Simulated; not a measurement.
**Phonon-limited resistivity of LaSi2Pt2 (P4/nmm)**

Wanted: the electron–phonon coupling λ, α²F(ω) and the phonon-limited resistivity of LaSi2Pt2 (P4/nmm), on meshes from cheap to dear.

Method: DFT PBEsol, scalar-relativistic, plane waves, PAW; PAW set soft_1.

## 1. The starting structure

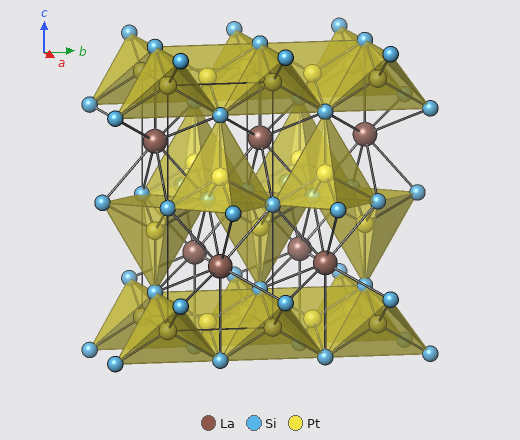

The cell as given, slightly off an axis (lanthanum brown, silicon blue, platinum yellow). 1×2×1 cells are drawn. Some periodic images of atoms are drawn too.

## 2. Rough relaxation

The start is far from rest, so a relaxation with loose thresholds does the first part.

input.yaml

```yaml
crystal:
  lattice:
    - [4.30594118, 0.0, 0.0]
    - [0.0, 4.30594118, 0.0]
    - [0.0, 0.0, 9.86875227]
  atoms:
    - { symbol: La, position: [0.0, 0.5, 0.25605394] }
    - { symbol: La, position: [0.5, 0.0, 0.74394606] }
    - { symbol: Si, position: [0.0, 0.0, 0.5] }
    - { symbol: Si, position: [0.5, 0.5, 0.5] }
    - { symbol: Si, position: [0.0, 0.5, 0.8718446] }
    - { symbol: Si, position: [0.5, 0.0, 0.1281554] }
    - { symbol: Pt, position: [0.0, 0.0, 0.0] }
    - { symbol: Pt, position: [0.5, 0.5, 0.0] }
    - { symbol: Pt, position: [0.0, 0.5, 0.62045636] }
    - { symbol: Pt, position: [0.5, 0.0, 0.37954364] }
kpoints:
  mp_grid: { grid: [6, 6, 2] }
hamiltonian:
  xc: pbesol
  pseudopotentials: { kind: paw, paw: { folder: soft_1 }, xc_functional: pbe }
scf:
  occupations: { method: gaussian, width: 0.1 }
output:
  forces: true
  stress: true
  eigenvalues: true
relax:
  adjacent_minimum: "off"
  f_tol: 0.05
  max_steps: 80
  cell: { stress_tol: 0.5 }
```

Started as:

```console
dft run input.yaml --threads 8 --pin off --max-ram 20480MiB --backend cpu --events-out ev --progress --plain --runs-dir out
```

Numbers of over 12 decimals in the logs are rounded to 6 here.

What it wrote:

```text
The last accepted step is kept in <dir> (removed where the run ends without a failure and the disk answers)
Engine: dft, aarch64-unknown-linux-gnu
Pseudopotentials: kind: paw
Pseudopotential: La, paw, valence charge 11, recommended cutoff 420 eV (normal), soft_1/La.paw
Pseudopotential: Si, paw, valence charge 4, recommended cutoff 420 eV (normal), soft_1/Si.paw
Pseudopotential: Pt, paw, valence charge 18, recommended cutoff 420 eV (normal), soft_1/Pt.paw
Functional definition: PBEsol
  exchange = pbesol_x
  correlation = pbesol_c
Crystal: 10 atoms, lattice volume = 182.978 Å³
Basis set: ecut = 420 eV, 3521 PW (Γ), exchange–correlation on 60×60×144 points (8 copies of the dense FFT grid, shifted against one another)
Bands: 66, of which v1, the nominal top of the filled ones, is band 55 counted from 1 (54 counted from 0)
Symmetry: 16 space group operations
Space group: P4/nmm (ITA 129), of the structure as read, at distance tolerance 5.7e-5 Å
k-points: 20 of 72
Non-local potential: La, projectors of the file, l = 0: 3, l = 1: 2, l = 2: 2, l = 3: 3
Non-local potential: Si, projectors of the file, l = 0: 2, l = 1: 2, l = 2: 1
Non-local potential: Pt, projectors of the file, l = 0: 3, l = 1: 2, l = 2: 2, l = 3: 1
PAW form: soft (Blöchl's): semilocal exchange-correlation on the pseudo side does not see the compensation charge
PAW frozen core: La, regenerated for the run's functional, and the local potential with it (the file was generated under x = pbe(κ = 0.804, μ = 0.219515), c = pbe(β = 0.066725))
PAW frozen core: Si, regenerated for the run's functional, and the local potential with it (the file was generated under x = pbe(κ = 0.804, μ = 0.219515), c = pbe(β = 0.066725))
PAW frozen core: Pt, regenerated for the run's functional, and the local potential with it (the file was generated under x = pbe(κ = 0.804, μ = 0.219515), c = pbe(β = 0.066725))
PAW one-centre angular grid: La, 590 points (default); XC on 64 Gauss nodes
PAW one-centre angular grid: Si, 110 points (default); XC on 64 Gauss nodes
PAW one-centre angular grid: Pt, 590 points (default); XC on 64 Gauss nodes
Initial density: superposition of atomic densities (chi_scale 0.1, normalization cell, long waves kept (reshape's long-wave potential 0.18 eV rms))
Initial wavefunctions: pseudopotential atomic-orbital guess
Functional: x = pbesol(κ = 0.804, μ = 0.123457), c = pbesol(β = 0.046)
SCF iter   1: F=—  HF=-64390.888254 eV  |F-HF|=—  |Δ(HF+E_count)|=         —  Δρ=3.97e-1  dr2=6.97e2  ethr=3.10e-3  ⟨swp⟩=5.8  Hψ=4570  notcnv=0
preconditioner: auto → Kerker (q_TF=auto, 2.506 Å⁻¹)  [metal: Δε(μ)=0.004 eV  Ē_g=5.755 eV  σ=0.100 eV  W_gap=0.03  n_scr=54 (ndim 8)  ℏωp=23.6 eV  f_vac=0.000  D(μ)=45.23/eV (n_scr^D=944)]
SCF iter   2: F=—  HF=-64368.698047 eV  |F-HF|=—  |Δ(HF+E_count)|=    2.22e1  Δρ=1.88e-1  dr2=1.31e2  ethr=3.10e-3  ⟨swp⟩=3.9  Hψ=3951  notcnv=0
SCF iter   3: F=—  HF=-64364.619743 eV  |F-HF|=—  |Δ(HF+E_count)|=    4.08e0  Δρ=9.35e-2  dr2=3.72e1  ethr=3.10e-3  ⟨swp⟩=3.9  Hψ=2665  notcnv=0  defer=2
SCF iter   4: F=—  HF=-64362.903518 eV  |F-HF|=—  |Δ(HF+E_count)|=    1.72e0  Δρ=4.07e-2  dr2=3.60e0  ethr=3.10e-3  ⟨swp⟩=5.8  Hψ=3843  notcnv=0
SCF iter   5: F=—  HF=-64362.332455 eV  |F-HF|=—  |Δ(HF+E_count)|=   5.71e-1  Δρ=2.05e-2  dr2=9.03e-1  ethr=3.10e-3  ⟨swp⟩=5.0  Hψ=2355  notcnv=0  defer=47
SCF iter   6: F=—  HF=-64362.085542 eV  |F-HF|=—  |Δ(HF+E_count)|=   2.47e-1  Δρ=7.92e-3  dr2=1.53e-1  ethr=8.21e-4  ⟨swp⟩=7.1  Hψ=3204  notcnv=0  defer=76
SCF iter   7: F=—  HF=-64362.045005 eV  |F-HF|=—  |Δ(HF+E_count)|=   4.05e-2  Δρ=3.64e-3  dr2=3.98e-2  ethr=1.39e-4  ⟨swp⟩=4.6  Hψ=2604  notcnv=0  defer=75
SCF iter   8: F=—  HF=-64362.033301 eV  |F-HF|=—  |Δ(HF+E_count)|=   1.17e-2  Δρ=1.22e-3  dr2=8.67e-3  ethr=3.61e-5  ⟨swp⟩=3.8  Hψ=2428  notcnv=0  defer=77
SCF iter   9: F=—  HF=-64362.031906 eV  |F-HF|=—  |Δ(HF+E_count)|=   1.39e-3  Δρ=4.00e-4  dr2=1.60e-3  ethr=7.88e-6  ⟨swp⟩=2.4  Hψ=2143  notcnv=0  defer=77
SCF iter  10: F=—  HF=-64362.031741 eV  |F-HF|=—  |Δ(HF+E_count)|=   1.65e-4  Δρ=1.98e-4  dr2=1.47e-4  ethr=1.45e-6  ⟨swp⟩=2.3  Hψ=2077  notcnv=0  defer=75
SCF iter  11: F=—  HF=-64362.031702 eV  |F-HF|=—  |Δ(HF+E_count)|=   3.93e-5  Δρ=7.43e-5  dr2=1.90e-5  ethr=1.33e-7  ⟨swp⟩=2.0  Hψ=2018  notcnv=0  defer=75
SCF iter  12: F=—  HF=-64362.031598 eV  |F-HF|=—  |Δ(HF+E_count)|=   1.04e-4  Δρ=1.16e-5  dr2=2.76e-7  ethr=1.73e-8  ⟨swp⟩=2.1  Hψ=2113  notcnv=0  defer=75
SCF iter  13: F=-64362.031598 eV  HF=-64362.031598 eV  |F-HF|=2.55e-9  |Δ(HF+E_count)|=   9.77e-8  Δρ=1.44e-6  dr2=5.36e-9  ethr=9.09e-11  ⟨swp⟩=16.0  Hψ=8476  notcnv=0
SCF 1 converged in 13 iterations: F = -64362.031598 eV  dr2 = 5.36e-9
  greatest PAW one-centre occupation: 1.000 electrons in one spin orbital (limit 2), on the Pt atom at site 9 (counted from 0), in its partial waves of l = 0
relax step   1: F+E_penalty+E_count = -64362.03159803 eV  Δ(F+E_penalty+E_count) = +0.000e0 eV  max|allowed force component| = 6.588e-2 eV/Å  Δτ_max = 0.0000 Å  P = -3.327 GPa  Ω = 182.978 Å³  (13 SCF iters, dr2 threshold 1.00e-7 eV, accepted)
Crystal: 10 atoms, lattice volume = 176.488 Å³
Basis set: ecut = 420 eV, 3433 PW (Γ), exchange–correlation on 60×60×144 points (8 copies of the dense FFT grid, shifted against one another)
Initial density: handed on by an earlier stage of this run
Initial wavefunctions: those handed on with the density
iter 1 solved again at ethr=2.28e-4 eV; its pass at ethr=3.10e-3 eV (dr2=2.51e-1 eV) is discarded
SCF iter   1: F=—  HF=-64362.102595 eV  |F-HF|=—  |Δ(HF+E_count)|=         —  Δρ=8.00e-3  dr2=2.61e-1  ethr=2.28e-4  ⟨swp⟩=1.1  Hψ=6408  notcnv=0
preconditioner: auto → Kerker (q_TF=auto, 2.522 Å⁻¹)  [metal: Δε(μ)=0.044 eV  Ē_g=8.166 eV  σ=0.100 eV  W_gap=0.24  n_scr=54 (ndim 8)  ℏωp=24.0 eV  f_vac=0.000  D(μ)=7.36/eV (n_scr^D=56)]
SCF iter   2: F=—  HF=-64362.065998 eV  |F-HF|=—  |Δ(HF+E_count)|=   3.66e-2  Δρ=3.20e-3  dr2=4.76e-2  ethr=2.28e-4  ⟨swp⟩=2.8  Hψ=1566  notcnv=0  defer=1
SCF iter   3: F=—  HF=-64362.058441 eV  |F-HF|=—  |Δ(HF+E_count)|=   7.56e-3  Δρ=9.22e-4  dr2=2.76e-3  ethr=4.33e-5  ⟨swp⟩=2.1  Hψ=1873  notcnv=0
SCF iter   4: F=—  HF=-64362.057796 eV  |F-HF|=—  |Δ(HF+E_count)|=   6.45e-4  Δρ=3.00e-4  dr2=2.84e-4  ethr=2.51e-6  ⟨swp⟩=2.0  Hψ=2109  notcnv=0
SCF iter   5: F=—  HF=-64362.057708 eV  |F-HF|=—  |Δ(HF+E_count)|=   8.83e-5  Δρ=7.69e-5  dr2=2.02e-5  ethr=2.58e-7  ⟨swp⟩=2.0  Hψ=2009  notcnv=0
SCF iter   6: F=—  HF=-64362.057705 eV  |F-HF|=—  |Δ(HF+E_count)|=   3.02e-6  Δρ=2.11e-5  dr2=1.82e-6  ethr=1.84e-8  ⟨swp⟩=2.0  Hψ=2271  notcnv=0
SCF iter   7: F=-64362.057704 eV  HF=-64362.057704 eV  |F-HF|=9.39e-8  |Δ(HF+E_count)|=   1.78e-7  Δρ=5.32e-6  dr2=1.32e-7  ethr=9.09e-10  ⟨swp⟩=10.9  Hψ=6288  notcnv=0
SCF 2 converged in 7 iterations: F = -64362.057704 eV  dr2 = 1.32e-7
relax step   2: F+E_penalty+E_count = -64362.05770426 eV  Δ(F+E_penalty+E_count) = -2.611e-2 eV  max|allowed force component| = 1.078e-1 eV/Å  Δτ_max = 0.0211 Å  P = +2.309 GPa  Ω = 176.488 Å³  energy of the carried Pulay correction = +1.237e-3 eV  (7 SCF iters, dr2 threshold 1.00e-6 eV, accepted)
Crystal: 10 atoms, lattice volume = 179.027 Å³
Basis set: ecut = 420 eV, 3481 PW (Γ), exchange–correlation on 60×60×144 points (8 copies of the dense FFT grid, shifted against one another)
iter 1 solved again at ethr=3.96e-5 eV; its pass at ethr=3.10e-3 eV (dr2=4.36e-2 eV) is discarded
SCF iter   1: F=—  HF=-64362.084601 eV  |F-HF|=—  |Δ(HF+E_count)|=         —  Δρ=2.84e-3  dr2=4.50e-2  ethr=3.96e-5  ⟨swp⟩=1.1  Hψ=6483  notcnv=0
preconditioner: auto → Kerker (q_TF=auto, 2.516 Å⁻¹)  [metal: Δε(μ)=0.048 eV  Ē_g=8.220 eV  σ=0.100 eV  W_gap=0.25  n_scr=54 (ndim 8)  ℏωp=23.9 eV  f_vac=0.000  D(μ)=5.67/eV (n_scr^D=38)]
SCF iter   2: F=—  HF=-64362.078146 eV  |F-HF|=—  |Δ(HF+E_count)|=   6.45e-3  Δρ=1.15e-3  dr2=1.47e-2  ethr=3.96e-5  ⟨swp⟩=2.5  Hψ=1914  notcnv=0
SCF iter   3: F=—  HF=-64362.076754 eV  |F-HF|=—  |Δ(HF+E_count)|=   1.39e-3  Δρ=5.54e-4  dr2=3.75e-3  ethr=1.33e-5  ⟨swp⟩=1.1  Hψ=1324  notcnv=0
SCF iter   4: F=—  HF=-64362.076214 eV  |F-HF|=—  |Δ(HF+E_count)|=   5.40e-4  Δρ=2.17e-4  dr2=3.76e-4  ethr=3.41e-6  ⟨swp⟩=2.9  Hψ=2117  notcnv=0
SCF iter   5: F=—  HF=-64362.076108 eV  |F-HF|=—  |Δ(HF+E_count)|=   1.06e-4  Δρ=9.54e-5  dr2=1.86e-5  ethr=3.42e-7  ⟨swp⟩=1.6  Hψ=1461  notcnv=0
SCF iter   6: F=—  HF=-64362.076105 eV  |F-HF|=—  |Δ(HF+E_count)|=   2.84e-6  Δρ=1.79e-5  dr2=1.75e-6  ethr=1.69e-8  ⟨swp⟩=2.0  Hψ=2340  notcnv=0
SCF iter   7: F=-64362.076105 eV  HF=-64362.076105 eV  |F-HF|=8.00e-8  |Δ(HF+E_count)|=   1.92e-7  Δρ=4.94e-6  dr2=1.00e-7  ethr=9.09e-10  ⟨swp⟩=9.9  Hψ=6181  notcnv=0
SCF 3 converged in 7 iterations: F = -64362.076105 eV  dr2 = 1.00e-7
relax step   3: F+E_penalty+E_count = -64362.07610484 eV  Δ(F+E_penalty+E_count) = -1.840e-2 eV  max|allowed force component| = 3.126e-2 eV/Å  Δτ_max = 0.0166 Å  P = -0.050 GPa  Ω = 179.027 Å³  energy of the carried Pulay correction = +7.479e-4 eV  (7 SCF iters, dr2 threshold 1.00e-6 eV, accepted)
Initial wavefunctions: pseudopotential atomic-orbital guess (no wavefunctions were taken with the density)
iter 1 solved again at ethr=1.53e-6 eV; its pass at ethr=3.10e-3 eV (dr2=1.68e-3 eV) is discarded
SCF iter   1: F=—  HF=-64362.075413 eV  |F-HF|=—  |Δ(HF+E_count)|=         —  Δρ=3.60e-5  dr2=4.54e-7  ethr=1.53e-6  ⟨swp⟩=3.0  Hψ=8757  notcnv=0
eigensolver tolerance schedule: the retry pair's looser diagonalisation over-reported the residual by 3697.53 of it (diagonalisation noise at an unbounded share of the residual, at the tolerance the schedule requests for it); recorded, not acted on — ethr = c·dr2/N_el stays at c = 1.0e-1
preconditioner: auto → Kerker (q_TF=auto, 2.516 Å⁻¹)  [metal: Δε(μ)=0.065 eV  Ē_g=8.182 eV  σ=0.100 eV  W_gap=0.34  n_scr=54 (ndim 8)  ℏωp=23.9 eV  f_vac=0.000  D(μ)=5.93/eV (n_scr^D=54)]
SCF iter   2: F=—  HF=-64362.075340 eV  |F-HF|=—  |Δ(HF+E_count)|=   7.28e-5  Δρ=1.89e-5  dr2=1.28e-7  ethr=4.13e-10  ⟨swp⟩=3.0  Hψ=3010  notcnv=0
SCF iter   3: F=-64362.075340 eV  HF=-64362.075340 eV  |F-HF|=6.40e-9  |Δ(HF+E_count)|=   4.19e-8  Δρ=1.54e-6  dr2=8.02e-9  ethr=9.09e-12  ⟨swp⟩=7.8  Hψ=7167  notcnv=0
SCF 4 converged in 3 iterations: F = -64362.075340 eV  dr2 = 8.02e-9
relax step   4: F+E_penalty+E_count = -64362.07534016 eV  Δ(F+E_penalty+E_count) = +7.647e-4 eV  max|allowed force component| = 3.137e-2 eV/Å  Δτ_max = 0.0000 Å  P = -0.046 GPa  Ω = 179.027 Å³  stress off target by 1.33e-1 GPa  SCF on the basis re-selected at this cell (its energy is not comparable with the rows above)  (3 SCF iters)
basis re-selected at this cell: Δ(F+E_penalty+E_count) = +7.647e-4 eV, ΔP = +0.003 GPa vs the last step (what re-selecting the basis moved, of the pressure what is left beyond the Pulay correction that the steps carried, after the strain that the cell walked since its last selection, with what the two solves' SCF thresholds leave and, on support functions, any second-order correction that the steps lacked; it is no m [...]
SCF converged after 3 iterations
Free energy (F): -64362.075340 eV
Harris-Foulkes:  -64362.075340 eV  (|F-HF|=6.40e-9)
Internal energy: -64362.045696 eV  (E = F + TS)
E sigma→0 (E₀):  -64362.060518 eV
Entropy (-TS):   -0.029644 eV (-2.964 meV/atom)
Fermi energy:    15.737731 eV
--- Per-component energies (eV) ---
  E_band       = -930.804192
  E_kinetic    = 2936.095916
  E_local      = -9666.201297  (includes V_loc(G=0)·N_el)
  E_nonlocal   = 1090.090011
  E_hartree    = 3863.645731
  E_xc         = -1442.619382
  E_vxc        = -1579.110429  (∫ρ·V_xc dr)
  E_paw        = -50032.792702  (= ΣΔE_a)
  E_vpaw       = -1438.971745  (= ΣTr[D̂ρ^β])
  E_aug_tail   = 0.004738  (compensation charges beyond the density's cutoff)
  E_ewald      = -11111.881151
  E_core_change = 1.612440  (= ΣΔE_core)
  E_smearing   = -0.029644  (= −TS)
  E_closure    = -0.000000  (closes the sum)
  Σ components = -64362.075340   (vs F -64362.075340, Δ=0.00e0)
--- Forces (eV/Å), atoms counted from 1 ---
  atom   1  La     0.00000000     0.00000000    -0.03136653
  atom   2  La     0.00000000     0.00000000     0.03136653
  atom   3  Si     0.00000000     0.00000000     0.00000000
  atom   4  Si     0.00000000     0.00000000    -0.00000000
  atom   5  Si     0.00000000     0.00000000    -0.02596755
  atom   6  Si     0.00000000     0.00000000     0.02596755
  atom   7  Pt     0.00000000     0.00000000    -0.00000000
  atom   8  Pt     0.00000000     0.00000000     0.00000000
  atom   9  Pt     0.00000000     0.00000000     0.00424393
  atom  10  Pt     0.00000000     0.00000000    -0.00424393
  max |Σ_I F_I| component: 5.55e-17 eV/Å
--- Stress (GPa, compression-positive) ---
       -0.002790       0.000000       0.000000
        0.000000      -0.002790       0.000000
        0.000000       0.000000      -0.133419
  P = ⅓ Tr σ = -0.0463 GPa (-0.463 kbar)
--- Band table (eV; the first three rows and the last of 20) ---
  k-point 0: bands = [... 51 lower, 14.8367, 14.8367, 16.0712, 16.4521, 16.7004, 17.3002, 17.3002, 17.5853, ... 7 higher]
  k-point 1: bands = [... 51 lower, 14.7126, 15.2409, 15.9578, 16.1920, 16.5314, 16.6503, 17.5554, 17.7480, ... 7 higher]
  k-point 2: bands = [... 51 lower, 14.7593, 15.5524, 15.5927, 16.8481, 16.8859, 16.8924, 17.1384, 17.5281, ... 7 higher]
  k-point 19: bands = [... 51 lower, 13.8139, 13.9920, 13.9920, 14.5334, 14.5334, 15.2303, 15.2303, 18.0902, ... 7 higher]
--- Relaxed structure (3 steps of the walk, 3 accepted, 1 SCFs on fresh bases) ---
  F+E_penalty+E_count = -64362.07534016 eV   max|allowed force component| = 3.137e-2 eV/Å   (the final SCF, on the basis selected at the relaxed cell)
  cell:  # Å, volume = 179.0274 Å³
    - [4.274621, 0, 0.0]
    - [0, 4.274621, 0.0]
    - [0.0, 0.0, 9.797701]
  atoms:
    - { symbol: La, position: [0, 0.5, 0.255595] }
    - { symbol: La, position: [0.5, 0, 0.744405] }
    - { symbol: Si, position: [0, 0, 0.500000] }
    - { symbol: Si, position: [0.5, 0.5, 0.500000] }
    - { symbol: Si, position: [0, 0.5, 0.870772] }
    - { symbol: Si, position: [0.5, 0, 0.129228] }
    - { symbol: Pt, position: [0, 0, 0] }
    - { symbol: Pt, position: [0.5, 0.5, 0] }
    - { symbol: Pt, position: [0, 0.5, 0.620574] }
    - { symbol: Pt, position: [0.5, 0, 0.379426] }
```

The job ended after 13 s (8 threads of Arm Neoverse V1, shared host; peak memory 0.94 GiB; 96 s of CPU time).

Relaxation path:

| step | energy less that of the first step (eV) | largest force component (eV/Å) | pressure (GPa) | volume (Å³) |
| --- | --- | --- | --- | --- |
| 1 | 0.0000 | 0.0659 | -3.33 | 182.98 |
| 2 | -0.0261 | 0.1078 | 2.31 | 176.49 |
| 3 | -0.0445 | 0.0313 | -0.05 | 179.03 |
| 4* | -0.0437 | 0.0314 | -0.05 | 179.03 |

Relaxation steps marked * repeat the geometry before them on a plane-wave basis chosen anew for their cell, so energy and pressure can jump there.

Forces are held to the 16 operations that the run works with; a distortion that breaks them can't arise in this run.

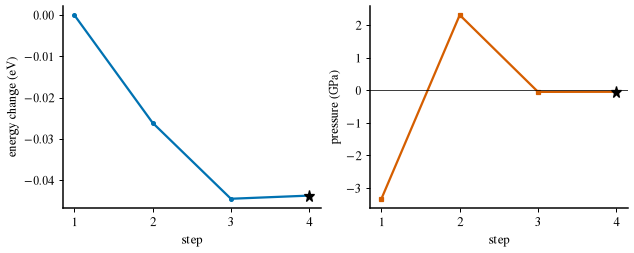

Energy and pressure along the relaxation. Stars mark steps on a basis chosen anew.

| conventional cell, symmetrised | before | after | change |
| --- | --- | --- | --- |
| a (Å) | 4.306 | 4.275 | -0.7 % |
| b (Å) | 4.306 | 4.275 | -0.7 % |
| c (Å) | 9.869 | 9.798 | -0.7 % |
| volume (Å³/atom) | 18.30 | 17.90 | -2.2 % |

The atoms that moved most (Å, as changes of fractional coordinates times the final cell):

| atom | dx | dy | dz | length |
| --- | --- | --- | --- | --- |
| Si5 | 0.000 | 0.000 | -0.011 | 0.011 |
| Si6 | 0.000 | 0.000 | 0.011 | 0.011 |

Numbers from this step:

| Quantity | Value |
| --- | --- |
| pressure | -0.04633 GPa |
| volume per atom | 17.90 Å³/atom |
| metallic on mesh | yes |
| gap on the k-mesh | 0 eV |

The largest force is now 0.031 eV/Å and the largest stress component 0.13 GPa.

## 3. Relaxation

Lattice constant and positions set the bands and the force constants, so the cell is relaxed first.

input.yaml, the sections that differ from step 2:

```yaml
crystal:
  lattice:
    - [4.2746209193, 0.0, 0.0]
    - [0.0, 4.2746209193, 0.0]
    - [0.0, 0.0, 9.7977007992]
  atoms:
    - { symbol: La, position: [0.0, 0.5, 0.2555950281] }
    - { symbol: La, position: [0.5, 0.0, 0.7444049719] }
    - { symbol: Si, position: [0.0, 0.0, 0.5] }
    - { symbol: Si, position: [0.5, 0.5, 0.5] }
    - { symbol: Si, position: [0.0, 0.5, 0.8707722881] }
    - { symbol: Si, position: [0.5, 0.0, 0.1292277119] }
    - { symbol: Pt, position: [0.0, 0.0, 0.0] }
    - { symbol: Pt, position: [0.5, 0.5, 0.0] }
    - { symbol: Pt, position: [0.0, 0.5, 0.6205743928] }
    - { symbol: Pt, position: [0.5, 0.0, 0.3794256072] }
kpoints:
  mp_grid: { grid: [6, 6, 4] }
relax:
  adjacent_minimum: "off"
  f_tol: 0.005
  max_steps: 80
  cell: { stress_tol: 0.05 }
# hamiltonian, scf, output: as in step 2
```

What it wrote:

```text
[the first part of the log is left out]
  atom   6  Si    -0.00000000     0.00000000    -0.00138421
  atom   7  Pt     0.00000000     0.00000000    -0.00000000
  atom   8  Pt     0.00000000     0.00000000     0.00000000
  atom   9  Pt     0.00000000     0.00000000     0.00206181
  atom  10  Pt     0.00000000     0.00000000    -0.00206181
  max |Σ_I F_I| component: 1.67e-16 eV/Å
--- Stress (GPa, compression-positive) ---
       -0.021324       0.000000       0.000000
        0.000000      -0.021324       0.000000
[...]
cell:  # Å, volume = 178.9743 Å³
    - [4.272046, 0, 0.0]
    - [0, 4.272046, 0.0]
    - [0.0, 0.0, 9.806607]
  atoms:
    - { symbol: La, position: [0, 0.5, 0.254886] }
    - { symbol: La, position: [0.5, 0, 0.745114] }
    - { symbol: Si, position: [0, 0, 0.500000] }
    - { symbol: Si, position: [0.5, 0.5, 0.500000] }
    - { symbol: Si, position: [0, 0.5, 0.870278] }
    - { symbol: Si, position: [0.5, 0, 0.129722] }
    - { symbol: Pt, position: [0, 0, 0] }
    - { symbol: Pt, position: [0.5, 0.5, 0] }
    - { symbol: Pt, position: [0, 0.5, 0.620502] }
    - { symbol: Pt, position: [0.5, 0, 0.379498] }
[key lines of the parts left out:]
P = ⅓ Tr σ = -0.0117 GPa (-0.117 kbar)
```

The job ended after 17 s (8 threads; peak memory 1 GiB; 2.2 min of CPU time).

Step by step:

| step | energy less that of the first step (eV) | largest force component (eV/Å) | pressure (GPa) | volume (Å³) |
| --- | --- | --- | --- | --- |
| 1 | 0.0000 | 0.0504 | -0.03 | 179.03 |
| 2 | -0.0001 | 0.0614 | 0.05 | 178.93 |
| 3 | -0.0006 | 0.0021 | -0.01 | 178.97 |
| 4 | -0.0006 | 0.0021 | -0.01 | 178.97 |

The log counts 1 steps on a newly chosen plane-wave basis, not all of them marked here; energy and pressure can jump at such steps.

| conventional cell, symmetrised | before | after | change |
| --- | --- | --- | --- |
| a (Å) | 4.275 | 4.272 | -0.1 % |
| b (Å) | 4.275 | 4.272 | -0.1 % |
| c (Å) | 9.798 | 9.807 | +0.1 % |
| volume (Å³/atom) | 17.90 | 17.90 | -0.0 % |

This step gave:

| Property | Result |
| --- | --- |
| pressure | -0.01173 GPa |

The largest force is now 0.0021 eV/Å and the largest stress component 0.021 GPa.

(Continued in part 2 of 4.)

[Logs are printed without paths, hosts, clocks, repeated set-up lines and the standing remarks that a program may print on its own settings, such as how far it seeks lower states.]

[Hosts, paths, dates, database ids (printed as entryN), source tags and the programs' standing remarks are cut or masked in the printed files.]
